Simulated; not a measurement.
System: EuGe3Rh, space group I4mm.

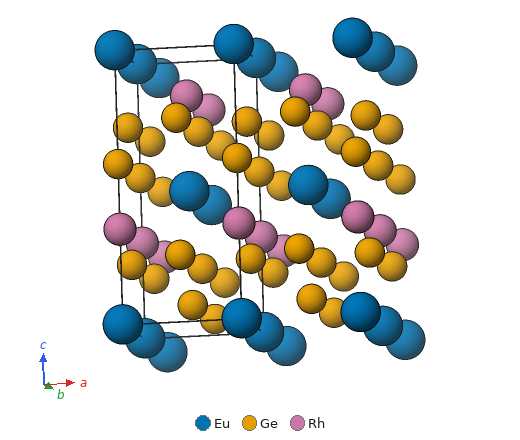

The structure (europium blue, germanium orange, rhodium pink). 2×2×1 conventional cells are drawn. Some periodic images of atoms are drawn too.

```xyz
5
Lattice="-2.2049 2.2049 5.0350 2.2049 -2.2049 5.0350 2.2049 2.2049 -5.0350" Properties=species:S:1:pos:R:3 pbc="T T T"
Eu    0.0000    0.0000    0.0197
Ge    2.2049    0.0000    2.4598
Ge    0.0000    2.2049    2.4598
Ge    0.0000    0.0000    5.9065
Rh    0.0000    0.0000    3.5121
```

Method: PBE with U = 6 eV on Eu f; plane-wave spin-polarised DFT, collinear, default PAW files, self-consistent single point. Run with cutoff 420 eV, 14×14×14 k-mesh, Fermi-Dirac occupations, smearing width 0.1 eV, search for lower states off, initial order ferro +, supercell matrix ([1, 0, 0], [0, 1, 0], [0, 0, 1]), start orbitals atoms, starting moments 7 0 0 0 0 μB. The run is spin-polarised. Functional: PBE with U = 6 eV on Eu f. The cell is a computed entry of a database, at its computed volume; whether it is the phase that this substance takes at low temperature was not checked, so the results belong to this structure alone. The program's own search for lower states was off in the run that this rests on. The 4f shell is half filled, so it carries no orbital moment to first order.

What does the calculation give for the site moment?

By Hund's rule a half-filled 4f shell holds seven parallel spins, so Eu carries about 7 μB. The site moments add up to 6.84 μB, near the cell's 6.99 μB; the rest lies between the atoms. Symmetry leaves 4 kinds of site among the 5 atoms, and equivalent atoms carry values of equal size. Of the site moment by atom, the largest in size is 6.90 μB, on Eu1.

Site moment by atom:

| atom | site moment (μB) |
| --- | --- |
| Eu1 | 6.90 |
| Ge2 | -0.01 |
| Ge3 | -0.01 |
| Ge4 | -0.01 |
| Rh5 | -0.03 |

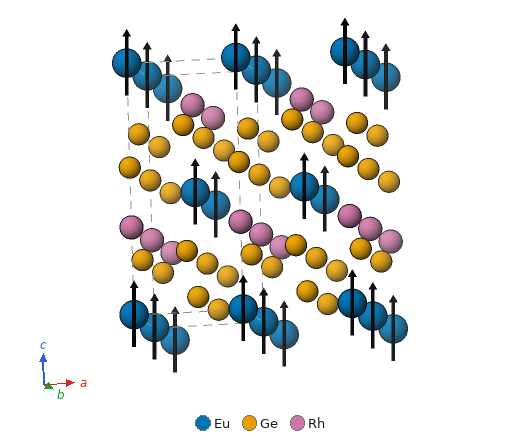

Site moment as arrows, the longest 6.90 μB. Up and down stand for the sign. Arrows give size and sign along the axis of quantisation, drawn up and down the page. 2×2×1 conventional cells are drawn.

Measured cost: 1.8 min on 4 threads of Arm Neoverse V2, shared host (SCF, PBE+U, spin-polarised, EuGe3Rh, 5 atoms, k-mesh 14×14×14, cutoff 420 eV).

[Logs and program files are shortened in this print: banners, set-up blocks, solver, clock and traceback lines can be left out without a mark of their own.]

[Logs are printed without paths, hosts, clocks, repeated set-up lines and the standing remarks that a program may print on its own settings, such as how far it seeks lower states.]

[Hosts, paths, dates, database ids (printed as entryN), source tags and the programs' standing remarks are cut or masked in the printed files.]

[Where a cell is said to come from a database of computed structures, the database is the Materials Project.]
